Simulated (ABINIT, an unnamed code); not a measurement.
The system is SrO, space group Fm-3m.

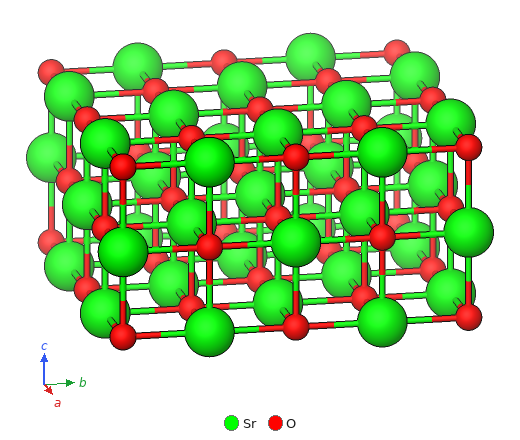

The structure (strontium green, oxygen red). 2×2×1 conventional cells are drawn. Some periodic images of atoms are drawn too.

The structure is cubic, space group Fm-3m (No. 225). Conventional cell: a = 5.061 Å, b = 5.061 Å, c = 5.061 Å, α = 90.00°, β = 90.00°, γ = 90.00°. Nearest to Sr lie 6 O at 2.53 Å. Nearest to O lie 6 Sr at 2.53 Å. Farther neighbours and most contacts between anions are not listed.

```
Sr O
1.0
     0.00000    2.53048    2.53048
     2.53048    0.00000    2.53048
     2.53048    2.53048    0.00000
Sr O
1 1
Direct
  0.50000 0.50000 0.50000
  0.00000 0.00000 0.00000
```

Level of theory: DFT LDA, scalar-relativistic, plane waves, PseudoDojo norm-conserving pseudopotentials, in the unnamed code. Run with cutoff 979.61 eV, 8×8×8 k-mesh, fixed occupations.

The database entry behind the starting cell differs from later determinations by our own check (about 0.5 % short), so it need not match the best structure at ambient conditions.

Q: What does the calculation give for the Born charge (rows field, columns displacement)?

Neutrality makes the Born charges add up to zero. The most electronegative element, O, alone carries negative charge. Mean Born charge (rows field, columns displacement): Sr1 2.48, O2 -2.48 e.

Born charge (rows field, columns displacement) (e), principal values of the symmetric part by kind of site:

```tsv
atom	atoms with these values	low	middle	high	mean
Sr1	1	2.48	2.48	2.48	2.48
O2	1	-2.48	-2.48	-2.48	-2.48
```

In full for Sr1:

```
2.48 0.00 0.00
0.00 2.48 0.00
0.00 0.00 2.48
```

Measured cost: 26 s on 2 threads of Arm Neoverse V1, shared host (unnamed code, DFPT phonons, LDA, SrO, 2 atoms, k-mesh 8×8×8, cutoff 979.6 eV).

[Host names and launcher messages were left out of these logs when they were recorded.]

[Logs are printed without paths, hosts, clocks, repeated set-up lines and the standing remarks that a program may print on its own settings, such as how far it seeks lower states.]

[Hosts, paths, dates, database ids (printed as entryN), source tags and the programs' standing remarks are cut or masked in the printed files.]
